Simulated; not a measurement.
# RbW6: one candidate of a structure search, part 2 of 3

The task: take a trial cell of RbW6 to zero force and stress.

DFT PBE, scalar-relativistic, plane waves, PAW. Earlier steps stand in the parts before.

## 3. Rough relaxation on the coarse mesh

input.yaml: that of step 2 with these lines changed.

```diff
@@ -26 +26,6 @@
   eigenvalues: true
+relax:
+  adjacent_minimum: "off"
+  f_tol: 0.04
+  max_steps: 70
+  cell: { stress_tol: 0.4 }
```

Run with:

```
dft run input.yaml --threads 1 --pin off --max-ram 2048MiB --backend cpu --events-out ev --progress --plain --runs-dir out
```

The program printed:

```text
Warning: RAYON_NUM_THREADS=1 ignored (pool sized by the plan → 1); use --threads N
Engine: dft, aarch64-unknown-linux-gnu
Pseudopotentials: kind: paw
Pseudopotential: Rb, paw, valence charge 9, recommended cutoff 420 eV (normal), Rb.paw
Pseudopotential: W, paw, valence charge 14, recommended cutoff 420 eV (normal), W.paw
Functional definition: PBE
  parameter kappa = 0.804
  parameter beta = 0.06672455060314922
  exchange = pbe_x(kappa = kappa, mu = beta*pi^2/3)
  correlation = pbe_c(beta = beta)
Crystal: 7 atoms, lattice volume = 136.913 Å³
Basis set: ecut = 420 eV, 2721 PW (Γ), exchange–correlation on 72×72×72 points (8 copies of the dense FFT grid, shifted against one another)
Bands: 56, of which v1, the nominal top of the filled ones, is band 47 counted from 1 (46 counted from 0)
Symmetry: 48 space group operations
Space group: Pm-3m (ITA 221), of the structure as read, at distance tolerance 5.2e-5 Å
k-points: 10 of 64
Non-local potential: Rb, projectors of the file, l = 0: 3, l = 1: 2, l = 2: 2
Non-local potential: W, projectors of the file, l = 0: 3, l = 1: 2, l = 2: 2, l = 3: 1
PAW form: soft (Blöchl's): semilocal exchange-correlation on the pseudo side does not see the compensation charge
PAW one-centre angular grid: Rb, 110 points (default); XC on 64 Gauss nodes
PAW one-centre angular grid: W, 590 points (default); XC on 64 Gauss nodes
Initial density: superposition of atomic densities (neutral atoms: chi_scale 0, normalization atom), corrected by the library's trained network
Initial wavefunctions: pseudopotential atomic-orbital guess
Functional: x = pbe(κ = 0.804, μ = 0.2195149727645171), c = pbe(β = 0.06672455060314922)
SCF iter   1: F=—  HF=-65534.435918 eV  |F-HF|=—  |Δ(HF+E_count)|=         —  Δρ=2.30e-2  dr2=6.41e-1  ethr=1.77e-3  ⟨swp⟩=7.3  Hψ=2365  notcnv=0
preconditioner: auto → LDOS  [metal: Δε(μ)=0.010 eV  Ē_g=6.691 eV  σ=0.100 eV  W_gap=0.06  n_scr=32 (ndim 8)  ℏωp=20.8 eV  f_vac=0.034  D(μ)=6.02/eV (n_scr^D=56)  β→1.0]
SCF iter   2: F=—  HF=-65534.456187 eV  |F-HF|=—  |Δ(HF+E_count)|=   2.03e-2  Δρ=1.38e-2  dr2=5.68e-1  ethr=6.89e-4  ⟨swp⟩=3.0  Hψ=1309  notcnv=0  defer=28
SCF iter   3: F=—  HF=-65534.315537 eV  |F-HF|=—  |Δ(HF+E_count)|=   1.41e-1  Δρ=3.52e-3  dr2=3.38e-2  ethr=6.11e-4  ⟨swp⟩=2.9  Hψ=1088  notcnv=0  defer=28
SCF iter   4: F=—  HF=-65534.309448 eV  |F-HF|=—  |Δ(HF+E_count)|=   6.09e-3  Δρ=9.71e-4  dr2=1.50e-3  ethr=3.63e-5  ⟨swp⟩=2.0  Hψ=848  notcnv=0  defer=28
SCF iter   5: F=—  HF=-65534.309780 eV  |F-HF|=—  |Δ(HF+E_count)|=   3.32e-4  Δρ=3.59e-4  dr2=1.53e-4  ethr=1.61e-6  ⟨swp⟩=2.0  Hψ=750  notcnv=0  defer=28
SCF iter   6: F=—  HF=-65534.309852 eV  |F-HF|=—  |Δ(HF+E_count)|=   7.21e-5  Δρ=8.48e-5  dr2=1.39e-5  ethr=1.64e-7  ⟨swp⟩=2.0  Hψ=750  notcnv=0  defer=28
SCF iter   7: F=—  HF=-65534.309588 eV  |F-HF|=—  |Δ(HF+E_count)|=   2.64e-4  Δρ=2.61e-5  dr2=1.21e-6  ethr=1.49e-8  ⟨swp⟩=2.0  Hψ=771  notcnv=0  defer=28
SCF iter   8: F=-65534.309589 eV  HF=-65534.309589 eV  |F-HF|=1.31e-10  |Δ(HF+E_count)|=   4.35e-7  Δρ=6.96e-6  dr2=4.59e-8  ethr=1.08e-10  ⟨swp⟩=10.4  Hψ=2646  notcnv=0
SCF 1 converged in 8 iterations: F = -65534.309589 eV  dr2 = 4.59e-8
relax step   1: F+E_penalty+E_count = -65534.30958872 eV  Δ(F+E_penalty+E_count) = +0.000e0 eV  max|allowed force component| = 1.415e1 eV/Å  Δτ_max = 0.0000 Å  P = +131.242 GPa  Ω = 136.913 Å³  (8 SCF iters, dr2 threshold 1.00e-7 eV, accepted)
Crystal: 7 atoms, lattice volume = 158.313 Å³
Basis set: ecut = 420 eV, 3071 PW (Γ), exchange–correlation on 72×72×72 points (8 copies of the dense FFT grid, shifted against one another)
Initial density: handed on by an earlier stage of this run
Initial wavefunctions: those handed on with the density
SCF iter   1: F=—  HF=-65550.247924 eV  |F-HF|=—  |Δ(HF+E_count)|=         —  Δρ=4.14e-2  dr2=6.61e0  ethr=3.10e-3  ⟨swp⟩=7.1  Hψ=2052  notcnv=0
preconditioner: auto → LDOS  [metal: Δε(μ)=0.033 eV  Ē_g=5.903 eV  σ=0.100 eV  W_gap=0.18  n_scr=32 (ndim 8)  ℏωp=19.4 eV  f_vac=0.041  D(μ)=10.72/eV (n_scr^D=122)  β→1.0]
SCF iter   2: F=—  HF=-65548.895035 eV  |F-HF|=—  |Δ(HF+E_count)|=    1.35e0  Δρ=2.73e-2  dr2=1.48e0  ethr=3.10e-3  ⟨swp⟩=3.3  Hψ=1283  notcnv=0  defer=23
SCF iter   3: F=—  HF=-65548.845432 eV  |F-HF|=—  |Δ(HF+E_count)|=   4.96e-2  Δρ=8.79e-3  dr2=2.61e-1  ethr=1.60e-3  ⟨swp⟩=3.0  Hψ=1063  notcnv=0  defer=25
SCF iter   4: F=—  HF=-65548.812749 eV  |F-HF|=—  |Δ(HF+E_count)|=   3.27e-2  Δρ=3.54e-3  dr2=2.16e-2  ethr=2.81e-4  ⟨swp⟩=2.1  Hψ=890  notcnv=0  defer=24
SCF iter   5: F=—  HF=-65548.811735 eV  |F-HF|=—  |Δ(HF+E_count)|=   1.01e-3  Δρ=8.83e-4  dr2=6.66e-4  ethr=2.32e-5  ⟨swp⟩=2.0  Hψ=702  notcnv=0  defer=24
SCF iter   6: F=—  HF=-65548.811846 eV  |F-HF|=—  |Δ(HF+E_count)|=   1.11e-4  Δρ=2.89e-4  dr2=7.56e-5  ethr=7.16e-7  ⟨swp⟩=2.1  Hψ=834  notcnv=0  defer=24
SCF iter   7: F=—  HF=-65548.811871 eV  |F-HF|=—  |Δ(HF+E_count)|=   2.43e-5  Δρ=1.14e-4  dr2=1.53e-5  ethr=8.12e-8  ⟨swp⟩=2.2  Hψ=845  notcnv=0  defer=24
SCF iter   8: F=—  HF=-65548.811871 eV  |F-HF|=—  |Δ(HF+E_count)|=   2.27e-7  Δρ=3.14e-5  dr2=7.35e-7  ethr=1.65e-8  ⟨swp⟩=2.2  Hψ=768  notcnv=0  defer=24
SCF iter   9: F=-65548.811871 eV  HF=-65548.811871 eV  |F-HF|=3.36e-8  |Δ(HF+E_count)|=   4.08e-7  Δρ=9.12e-6  dr2=6.71e-8  ethr=7.53e-10  ⟨swp⟩=11.3  Hψ=2317  notcnv=0
the search or the solves at the SCF's close seem to have found levels that the self-consistency loop had missed (the run counts 1). By its estimate they hold under 1e-12 electrons; where the run keeps them, the occupations were computed again with them
SCF 2 converged in 9 iterations: F = -65548.811871 eV  dr2 = 6.71e-8
relax step   2: F+E_penalty+E_count = -65548.81187127 eV  Δ(F+E_penalty+E_count) = -1.450e1 eV  max|allowed force component| = 2.963e-1 eV/Å  Δτ_max = 0.0620 Å  P = +62.949 GPa  Ω = 158.313 Å³  energy of the carried Pulay correction = -8.965e-3 eV  (9 SCF iters, dr2 threshold 7.00e-7 eV, accepted)
Crystal: 7 atoms, lattice volume = 181.475 Å³
Basis set: ecut = 420 eV, 3575 PW (Γ), exchange–correlation on 72×72×72 points (8 copies of the dense FFT grid, shifted against one another)
iter 1 solved again at ethr=8.73e-4 eV; its pass at ethr=3.10e-3 eV (dr2=8.12e-1 eV) is discarded
SCF iter   1: F=—  HF=-65555.562851 eV  |F-HF|=—  |Δ(HF+E_count)|=         —  Δρ=1.22e-2  dr2=8.06e-1  ethr=8.73e-4  ⟨swp⟩=1.0  Hψ=2892  notcnv=0
preconditioner: auto → LDOS  [metal: Δε(μ)=0.010 eV  Ē_g=5.358 eV  σ=0.100 eV  W_gap=0.06  n_scr=32 (ndim 8)  ℏωp=18.1 eV  f_vac=0.069  D(μ)=18.16/eV (n_scr^D=250)  β→1.0]
SCF iter   2: F=—  HF=-65555.389543 eV  |F-HF|=—  |Δ(HF+E_count)|=   1.73e-1  Δρ=5.76e-3  dr2=5.64e-2  ethr=8.67e-4  ⟨swp⟩=2.2  Hψ=830  notcnv=0
SCF iter   3: F=—  HF=-65555.423413 eV  |F-HF|=—  |Δ(HF+E_count)|=   3.39e-2  Δρ=3.86e-3  dr2=6.69e-2  ethr=6.07e-5  ⟨swp⟩=2.0  Hψ=1005  notcnv=0  defer=14
SCF iter   4: F=—  HF=-65555.415224 eV  |F-HF|=—  |Δ(HF+E_count)|=   8.19e-3  Δρ=1.08e-3  dr2=3.19e-3  ethr=6.07e-5  ⟨swp⟩=2.0  Hψ=725  notcnv=0  defer=14
SCF iter   5: F=—  HF=-65555.415695 eV  |F-HF|=—  |Δ(HF+E_count)|=   4.71e-4  Δρ=4.37e-4  dr2=2.49e-4  ethr=3.43e-6  ⟨swp⟩=2.0  Hψ=839  notcnv=0  defer=14
SCF iter   6: F=—  HF=-65555.416216 eV  |F-HF|=—  |Δ(HF+E_count)|=   5.21e-4  Δρ=1.93e-4  dr2=6.99e-5  ethr=2.67e-7  ⟨swp⟩=2.1  Hψ=918  notcnv=0  defer=14
SCF iter   7: F=—  HF=-65555.416235 eV  |F-HF|=—  |Δ(HF+E_count)|=   1.92e-5  Δρ=1.03e-4  dr2=6.06e-6  ethr=7.52e-8  ⟨swp⟩=2.0  Hψ=753  notcnv=0  defer=14
SCF iter   8: F=—  HF=-65555.416241 eV  |F-HF|=—  |Δ(HF+E_count)|=   5.83e-6  Δρ=4.49e-5  dr2=2.60e-6  ethr=6.52e-9  ⟨swp⟩=2.1  Hψ=756  notcnv=0  defer=14
SCF iter   9: F=—  HF=-65555.416241 eV  |F-HF|=—  |Δ(HF+E_count)|=   1.59e-7  Δρ=2.44e-5  dr2=7.43e-7  ethr=2.80e-9  ⟨swp⟩=1.0  Hψ=540  notcnv=0  defer=14
SCF iter  10: F=-65555.416241 eV  HF=-65555.416241 eV  |F-HF|=3.62e-8  |Δ(HF+E_count)|=   5.18e-9  Δρ=7.76e-6  dr2=7.89e-8  ethr=7.53e-10  ⟨swp⟩=9.5  Hψ=2059  notcnv=0
the search or the solves at the SCF's close seem to have found levels that the self-consistency loop had missed (the run counts 1). By its estimate they hold under 1e-12 electrons; where the run keeps them, the occupations were computed again with them
SCF 3 converged in 10 iterations: F = -65555.416241 eV  dr2 = 7.89e-8
relax step   3: F+E_penalty+E_count = -65555.41624110 eV  Δ(F+E_penalty+E_count) = -6.604e0 eV  max|allowed force component| = 3.696e-1 eV/Å  Δτ_max = 0.0161 Å  P = +31.681 GPa  Ω = 181.475 Å³  energy of the carried Pulay correction = -1.732e-2 eV  (10 SCF iters, dr2 threshold 7.00e-7 eV, accepted)
[... from here on, the SCF cycles and remarks between the steps are left out ...]
relax step   4: F+E_penalty+E_count = -65558.81218839 eV  Δ(F+E_penalty+E_count) = -3.396e0 eV  max|allowed force component| = 7.341e-1 eV/Å  Δτ_max = 0.0181 Å  P = +12.311 GPa  Ω = 206.724 Å³  energy of the carried Pulay correction = -2.518e-2 eV  (8 SCF iters, dr2 threshold 7.00e-7 eV, accepted)
relax step   5: F+E_penalty+E_count = -65559.78030488 eV  Δ(F+E_penalty+E_count) = -9.681e-1 eV  max|allowed force component| = 7.357e-1 eV/Å  Δτ_max = 0.0206 Å  P = +1.308 GPa  Ω = 228.211 Å³  energy of the carried Pulay correction = -3.104e-2 eV  (7 SCF iters, dr2 threshold 7.00e-7 eV, accepted)
relax step   6: F+E_penalty+E_count = -65559.83770043 eV  Δ(F+E_penalty+E_count) = -5.740e-2 eV  max|allowed force component| = 5.607e-1 eV/Å  Δτ_max = 0.0096 Å  P = -0.269 GPa  Ω = 232.800 Å³  energy of the carried Pulay correction = -3.220e-2 eV  (7 SCF iters, dr2 threshold 7.00e-7 eV, accepted)
relax step   7: F+E_penalty+E_count = -65559.86260632 eV  Δ(F+E_penalty+E_count) = -2.491e-2 eV  max|allowed force component| = 1.929e-1 eV/Å  Δτ_max = 0.0179 Å  P = +0.547 GPa  Ω = 233.879 Å³  energy of the carried Pulay correction = -3.247e-2 eV  (7 SCF iters, dr2 threshold 7.00e-7 eV, accepted)
relax step   8: F+E_penalty+E_count = -65559.86567033 eV  Δ(F+E_penalty+E_count) = -3.064e-3 eV  max|allowed force component| = 6.118e-4 eV/Å  Δτ_max = 0.0032 Å  P = +0.007 GPa  Ω = 234.491 Å³  energy of the carried Pulay correction = -3.263e-2 eV  (5 SCF iters, dr2 threshold 7.00e-7 eV, accepted)
relax step   9: F+E_penalty+E_count = -65560.22325368 eV  Δ(F+E_penalty+E_count) = -3.576e-1 eV  max|allowed force component| = 1.561e-2 eV/Å  Δτ_max = 0.0000 Å  P = +2.480 GPa  Ω = 234.491 Å³  stress off target by 2.48e0 GPa  SCF on the basis re-selected at this cell (its energy is not comparable with the rows above)  (8 SCF iters)
relax step  10: F+E_penalty+E_count = -65560.29567660 eV  Δ(F+E_penalty+E_count) = -7.242e-2 eV  max|allowed force component| = 1.584e-2 eV/Å  Δτ_max = 0.0113 Å  P = +0.644 GPa  Ω = 242.075 Å³  energy of the carried Pulay correction = -1.233e-3 eV  (7 SCF iters, dr2 threshold 7.00e-7 eV, accepted)
relax step  11: F+E_penalty+E_count = -65560.30133166 eV  Δ(F+E_penalty+E_count) = -5.655e-3 eV  max|allowed force component| = 4.911e-2 eV/Å  Δτ_max = 0.0052 Å  P = -0.215 GPa  Ω = 245.971 Å³  energy of the carried Pulay correction = -1.852e-3 eV  (6 SCF iters, dr2 threshold 7.00e-7 eV, accepted)
relax step  12: F+E_penalty+E_count = -65560.30188360 eV  Δ(F+E_penalty+E_count) = -5.519e-4 eV  max|allowed force component| = 2.737e-3 eV/Å  Δτ_max = 0.0001 Å  P = -0.008 GPa  Ω = 245.341 Å³  energy of the carried Pulay correction = -1.753e-3 eV  (5 SCF iters, dr2 threshold 1.51e-7 eV, accepted)
iter 1 solved again at ethr=1.54e-7 eV; its pass at ethr=3.10e-3 eV (dr2=1.43e-4 eV) is discarded
SCF iter   1: F=—  HF=-65560.301907 eV  |F-HF|=—  |Δ(HF+E_count)|=         —  Δρ=1.60e-4  dr2=4.11e-6  ethr=1.54e-7  ⟨swp⟩=3.9  Hψ=3604  notcnv=0
preconditioner: auto → LDOS  [metal: Δε(μ)=0.072 eV  Ē_g=4.571 eV  σ=0.100 eV  W_gap=0.36  n_scr=56 (ndim 8)  ℏωp=15.5 eV  f_vac=0.144  D(μ)=15.02/eV (n_scr^D=146)  β→1.0]
SCF iter   2: F=—  HF=-65560.303698 eV  |F-HF|=—  |Δ(HF+E_count)|=   1.79e-3  Δρ=1.20e-5  dr2=4.42e-7  ethr=4.42e-9  ⟨swp⟩=2.8  Hψ=1054  notcnv=0
SCF iter   3: F=—  HF=-65560.303698 eV  |F-HF|=—  |Δ(HF+E_count)|=   4.98e-8  Δρ=3.69e-6  dr2=7.09e-8  ethr=4.76e-10  ⟨swp⟩=2.2  Hψ=837  notcnv=0
SCF iter   4: F=—  HF=-65560.303698 eV  |F-HF|=—  |Δ(HF+E_count)|=   3.99e-8  Δρ=1.99e-6  dr2=3.74e-8  ethr=7.63e-11  ⟨swp⟩=2.0  Hψ=893  notcnv=0
SCF iter   5: F=—  HF=-65560.303698 eV  |F-HF|=—  |Δ(HF+E_count)|=   2.87e-8  Δρ=9.17e-7  dr2=4.75e-9  ethr=4.03e-11  ⟨swp⟩=2.1  Hψ=744  notcnv=0
SCF iter   6: F=-65560.303698 eV  HF=-65560.303698 eV  |F-HF|=1.89e-10  |Δ(HF+E_count)|=   1.98e-9  Δρ=2.77e-7  dr2=6.70e-10  ethr=4.82e-12  ⟨swp⟩=5.8  Hψ=1877  notcnv=0
SCF 13 converged in 6 iterations: F = -65560.303698 eV  dr2 = 6.70e-10
relax step  13: F+E_penalty+E_count = -65560.30369842 eV  Δ(F+E_penalty+E_count) = -1.815e-3 eV  max|allowed force component| = 2.950e-3 eV/Å  Δτ_max = 0.0000 Å  P = -0.009 GPa  Ω = 245.341 Å³  stress off target by 9.46e-3 GPa  SCF on the basis re-selected at this cell (its energy is not comparable with the rows above)  (6 SCF iters)
basis re-selected at this cell: Δ(F+E_penalty+E_count) = -1.815e-3 eV, ΔP = -0.002 GPa vs the last step (what re-selecting the basis moved, of the pressure what is left beyond the Pulay correction that the steps carried, after the strain that the cell walked since its last selection, with what the two solves' SCF thresholds leave and, on support functions, any second-order correction that the steps lacked; it is no measure of the basis error at this ecutwfc). This SCF's stress stands 9.46e-3 GPa from its target on what of the cell is left free (relax.cell.stress_tol is 4.00e-1 GPa) and its largest allowed force component is 2.95e-3 eV/Å (relax.f_tol is 4.00e-2 eV/Å): within both
SCF converged after 6 iterations
Free energy (F): -65560.303698 eV
Harris-Foulkes:  -65560.303698 eV  (|F-HF|=1.89e-10)
Internal energy: -65560.228584 eV  (E = F + TS)
E sigma→0 (E₀):  -65560.266141 eV
Entropy (-TS):   -0.075115 eV (-10.731 meV/atom)
Fermi energy:    7.418180 eV
--- Per-component energies (eV) ---
  E_band       = -1720.952791
  E_kinetic    = 2872.199799
  E_local      = -11969.256144  (includes V_loc(G=0)·N_el)
  E_nonlocal   = 199.040930
  E_hartree    = 4755.610991
  E_xc         = -1713.639265
  E_vxc        = -1545.220957  (∫ρ·V_xc dr)
  E_paw        = -53996.226703  (= ΣΔE_a)
  E_vpaw       = -788.940933  (= ΣTr[D̂ρ^β])
  E_aug_tail   = -0.000358  (compensation charges beyond the density's cutoff)
  E_ewald      = -5707.957834
  E_smearing   = -0.075115  (= −TS)
  E_closure    = 0.000000  (closes the sum)
  Σ components = -65560.303698   (vs F -65560.303698, Δ=0.00e0)
--- Forces (eV/Å), atoms counted from 1 ---
  atom   1  Rb    -0.00000000     0.00000000    -0.00000000
  atom   2  W     -0.00295012    -0.00000000    -0.00000000
  atom   3  W      0.00295012     0.00000000     0.00000000
  atom   4  W      0.00000000    -0.00000000    -0.00295012
  atom   5  W     -0.00000000     0.00000000     0.00295012
  atom   6  W     -0.00000000     0.00295012    -0.00000000
  atom   7  W      0.00000000    -0.00295012     0.00000000
  max |Σ_I F_I| component: 3.53e-17 eV/Å
--- Stress (GPa, compression-positive) ---
       -0.009463      -0.000000      -0.000000
       -0.000000      -0.009463       0.000000
       -0.000000       0.000000      -0.009463
  P = ⅓ Tr σ = -0.0095 GPa (-0.095 kbar)
--- Band table (eV; the first three rows and the last of 10) ---
  k-point 0: bands = ["-65.8370", "-65.6664", "-65.6664", "-65.6636", "-65.6636", "-65.6636", "-31.1485", "-30.3914", "-30.3914", "-30.3914", "-30.3528", "-30.3528", "-30.3528", "-29.9876", "-29.9876", "-29.9671", "-29.9671", "-29.9671", "-29.5730", "-29.5730", "-29.5730", "-29.3714", "-29.3714", "-29.3714", "-19.3052", "-3.3811", "-3.3811", "-3.3811", "0.7976", "3.6231", "4.5788", "4.5788", "4.5788", "5.2258", "5.2258", "5.5463", "5.6279", "5.6279", "5.6279", "6.8541", "6.8541", "6.8541", "7.0397", "7.0397", "7.1475", "7.1475", "7.1475", "8.3577", "8.3577", "8.3577", "8.6282", "8.6282", "8.6282", "10.1353", "10.4861", "10.4861"]
  k-point 1: bands = ["-65.8300", "-65.7028", "-65.6664", "-65.6636", "-65.6636", "-65.6340", "-31.0897", "-30.5408", "-30.3925", "-30.3925", "-30.3597", "-30.3597", "-30.3528", "-29.9876", "-29.9671", "-29.9460", "-29.9460", "-29.8785", "-29.5933", "-29.5933", "-29.5730", "-29.3907", "-29.3643", "-29.3643", "-19.3052", "-3.3850", "-3.3809", "-3.3809", "1.0504", "3.7894", "4.0028", "4.6752", "4.6752", "5.3721", "5.3721", "5.3814", "5.4128", "5.4639", "5.7265", "6.5036", "6.7820", "7.0096", "7.0096", "7.0665", "7.0865", "7.2525", "7.2525", "7.9515", "7.9956", "7.9956", "8.8805", "9.1888", "9.1888", "9.8987", "10.2877", "10.5212"]
  k-point 2: bands = ["-65.8215", "-65.7230", "-65.6664", "-65.6636", "-65.6636", "-65.6224", "-30.9994", "-30.6929", "-30.3940", "-30.3940", "-30.3657", "-30.3657", "-30.3528", "-29.9876", "-29.9671", "-29.9236", "-29.9236", "-29.7935", "-29.6145", "-29.6145", "-29.5730", "-29.4146", "-29.3580", "-29.3580", "-19.3052", "-3.3888", "-3.3807", "-3.3807", "1.3919", "3.4346", "4.0249", "4.9080", "4.9080", "5.0165", "5.0165", "5.3363", "5.5862", "5.7292", "5.7696", "5.8045", "6.6873", "7.0861", "7.0861", "7.0983", "7.0994", "7.4924", "7.4924", "7.5572", "7.7122", "7.7122", "9.2760", "9.8151", "9.8151", "9.8307", "9.9097", "10.4043"]
  k-point 9: bands = ["-65.7787", "-65.7230", "-65.7230", "-65.7230", "-65.6064", "-65.6064", "-30.6672", "-30.6672", "-30.6672", "-30.4828", "-30.4309", "-30.4309", "-30.4309", "-29.8835", "-29.8835", "-29.8835", "-29.7375", "-29.7375", "-29.7375", "-29.6602", "-29.6602", "-29.6602", "-29.2369", "-29.2369", "-19.3051", "-3.3855", "-3.3855", "-3.3855", "3.3216", "3.7687", "3.7687", "3.7687", "4.5244", "4.5244", "4.5244", "4.7933", "4.9432", "6.3603", "6.3603", "6.6919", "6.6919", "6.6919", "7.1216", "7.1216", "7.1216", "7.4851", "7.4851", "7.4851", "8.5286", "8.5286", "8.5286", "8.6917", "8.6917", "8.6917", "9.5874", "9.5874"]
--- Relaxed structure (11 steps of the walk, 11 accepted, 2 SCFs on fresh bases) ---
  F+E_penalty+E_count = -65560.30369842 eV   max|allowed force component| = 2.950e-3 eV/Å   (the final SCF, on the basis selected at the relaxed cell)
  cell:  # Å, volume = 245.3411 Å³
    - [6.260226992511472, 1.4444474582904267e-33, -8.52224000391352e-33]
    - [-4.887047233882611e-33, 6.260226992511472, 1.2839532962581572e-34]
    - [-5.954333411397203e-33, 1.2839532962581572e-34, 6.260226992511472]
  atoms:
    - { symbol: Rb, position: [1.9045021483429547e-19, 7.189777341081684e-19, 4.3123638388514994e-19] }
    - { symbol: W, position: [0.7933283350795995, 0.5, 0.5] }
    - { symbol: W, position: [0.20667166492040054, 0.5, 0.5] }
    - { symbol: W, position: [0.5, 0.5, 0.7933283350795995] }
    - { symbol: W, position: [0.5, 0.5, 0.20667166492040054] }
    - { symbol: W, position: [0.5, 0.20667166492040054, 0.5] }
    - { symbol: W, position: [0.5, 0.7933283350795995, 0.5] }
```

Run time: 93 s. Hardware: 1 thread of Arm Neoverse V1, shared host; peak memory 0.5 GiB.

Relaxation path:

```csv
step,energy from step 1 (eV/cell),largest force component (eV/Å),pressure (GPa),volume (Å³)
1,0.0000,14.1523,131.24,136.91
2,-14.5023,0.2963,62.95,158.31
3,-21.1067,0.3696,31.68,181.47
4,-24.5026,0.7341,12.31,206.72
5,-25.4707,0.7357,1.31,228.21
6,-25.5281,0.5607,-0.27,232.80
7,-25.5530,0.1929,0.55,233.88
8,-25.5561,0.0006,0.01,234.49
9,-25.9137,0.0156,2.48,234.49
10,-25.9861,0.0158,0.64,242.08
11,-25.9917,0.0491,-0.21,245.97
12,-25.9923,0.0027,-0.01,245.34
13,-25.9941,0.0029,-0.01,245.34
```

Step 1 is the start. Steps 9, 13 each repeat the geometry before them on a plane-wave basis chosen anew, so the energy can jump there without any move.

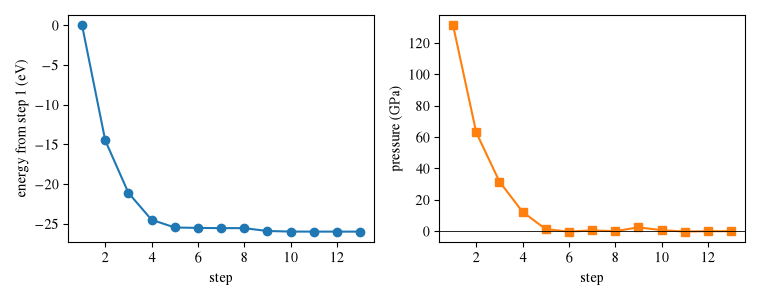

Energy and pressure along the relaxation.

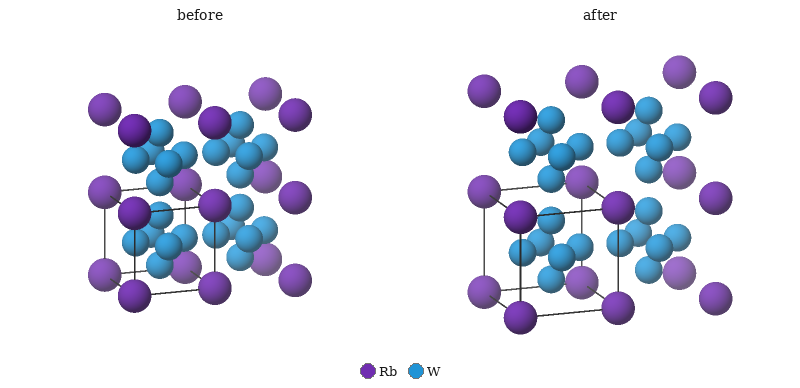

The structure before (left) and after (right) the relaxation, drawn at the same scale.

|  | before | after | change |
| --- | --- | --- | --- |
| a (Å) | 5.154 | 6.260 | +21.5 % |
| b (Å) | 5.154 | 6.260 | +21.5 % |
| c (Å) | 5.154 | 6.260 | +21.5 % |
| volume (Å³/atom) | 19.56 | 35.05 | +79.2 % |
| shortest distance (Å) | 2.063 | 2.588 | +25.4 % |
| space group (0.01 Å) | Pm-3m | Pm-3m | same |

The run keeps the 48 symmetry operations of the start, so it could not have lowered the symmetry.

(Part 2 of 3 ends here.)
